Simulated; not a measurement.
# CHSi (doublet): inputs that go wrong at distance Si1–C2 = 2.663 Å

2 inputs are run for CHSi (doublet) as typed; the log has to tell whether the result can be used and what must change.

Method: the settings change from run to run; program: unnamed code, Gaussian basis.

## Step 1: What is computed

The geometry derives from a PBE0/def2-TZVP stationary point (not a proven minimum). One bond is set to the value named and the two fragments are kept rigid.

3 atoms, charge 0, spin multiplicity 2.

Atoms are counted from 1 here; the program's logs count them from 0.

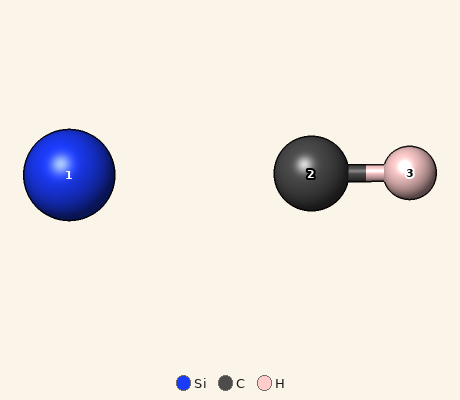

The geometry (silicon blue, carbon dark grey, hydrogen pink); atoms are numbered from 1 in the order of the file.

## Step 2: Try 1

Contents of in.yaml:

```yaml
crystal:
  periodic: [false, false, false]
  atoms:
    - {symbol: Si, position_ang: [0.000000, 0.000000, 2.135141]}
    - {symbol: C, position_ang: [0.000000, 0.000000, -0.527859]}
    - {symbol: H, position_ang: [0.000000, 0.000000, -1.607282]}
basis:
  gaussian: {orbitals: 6-31G}
magnetization: {spin_polarized: false, initial_magnetization: 1}
correlation: {method: mrci, electrons: outside_noble_gas}
```

On the command line:

```
$ dft run in.yaml --threads 1 --pin off --events-out ev --progress --plain --max-ram 2393MiB
```

Log:

```text
Error: YAML parse error: error: line 10 column 23: unknown variant `mrci`, expected one of mp2, rpa, ccsd, ccsd_t, bccd, bccd_t, ccsdt, ccsdt_q, ccsdt_q_b, ccsdtq, fci, sc_nevpt2, fic_nevpt4_sd, fic_mrcisd_q, fic_mrcisd_q_relaxed
  --> <input>:10:23
   |
 8 |   gaussian: {orbitals: 6-31G}
 9 | magnetization: {spin_polarized: false, initial_magnetization: 1}
10 | correlation: {method: mrci, electrons: outside_noble_gas}
   |                       ^ unknown variant `mrci`, expected one of mp2, rpa, ccsd, ccsd_t, bccd, bccd_t, ccsdt, ccsdt_q, ccsdt_q_b, ccsdtq, fci, sc_nevpt2, fic_nevpt4_sd, fic_mrcisd_q, fic_mrcisd_q_relaxed
```

Wall time 0.03 s (1 thread of Intel Xeon Platinum 8488C, shared host).

Diagnosis: The run was refused. The method's name isn't one that the program knows. Fix: name one from the list in the message.

## Step 3: Try 2

Contents of in.yaml:

```yaml
crystal:
  periodic: [false, false, false]
  atoms:
    - {symbol: Si, position_ang: [0.000000, 0.000000, 2.135141]}
    - {symbol: C, position_ang: [0.000000, 0.000000, -0.527859]}
    - {symbol: H, position_ang: [0.000000, 0.000000, -1.607282]}
basis:
  gaussian: {orbitals: 6-31G}
magnetization: {spin_polarized: false, initial_magnetization: 1}
correlation: {active_space: {ras: {orbitals: [4, 1, 13], electrons: 29, max_holes: 2, max_particles: 2}, fixed_orbitals: true}}
scf: {omitted_lower_state_checks: [cluster_reference]}
```

Launched as before.

Log:

```text
Functional definition: HF
  name "HF"
  cite "Fock, Z. Phys. 61, 126 (1930) doi:10.1007/BF01340294"
  parent pbe
  exchange = exact_x
  correlation = 0
these checks for a lower state are left out or cut short: cluster_reference
299 factors; integrals over basis functions are off by at most 3.0e-4 eV
mean field evaluation 1: about -8893.5294 eV, gradient 2.8e1 eV
mean field evaluation 2: about -8893.5296 eV, gradient 2.8e1 eV
mean field evaluation 4: about -8897.6770 eV, gradient 7.3e0 eV
mean field evaluation 8: about -8897.9232 eV, gradient 4.6e0 eV
mean field evaluation 16: about -8898.9090 eV, gradient 4.8e-6 eV
mean field evaluation 32: about -8899.0189 eV, gradient 1.1e-3 eV
mean field evaluation 64: about -8895.2905 eV, gradient 2.3e1 eV
mean field evaluation 96: about -8899.5222 eV, gradient 5.8e-1 eV
mean field evaluation 128: about -8898.4307 eV, gradient 4.4e0 eV
mean field evaluation 160: about -8897.9617 eV, gradient 3.0e-3 eV
mean field -8899.52753226 eV, -327.0516044942 hartree, gradient 1.9e-6 eV, S^2 0.750000; 12 other end points of the search recorded, 0 dependent functions left out
reference -8899.52753226 eV, -327.0516044942 hartree; 11, 10 occupied and 13, 14 virtual orbitals, 299 factors
Error: 29 electrons in 18 orbitals form no window around the highest filled level of the reference
```

Run time: 0.48 s. Hardware: 1 thread of Intel Xeon Platinum 8488C, shared host.

What is wrong: The run stopped with an error. The electron count of the restricted space is wrong. To mend it, count the correlated electrons again.

## Step 4: Summary

```
try         level                ended                                                cause    time
  1  'mrci'/6-31G              refused   the method's name isn't one that the program knows  0.03 s
  2    CISD/6-31G  stopped by an error  the electron count of the restricted space is wrong  0.48 s
```

1 refused, 1 stopped by an error.
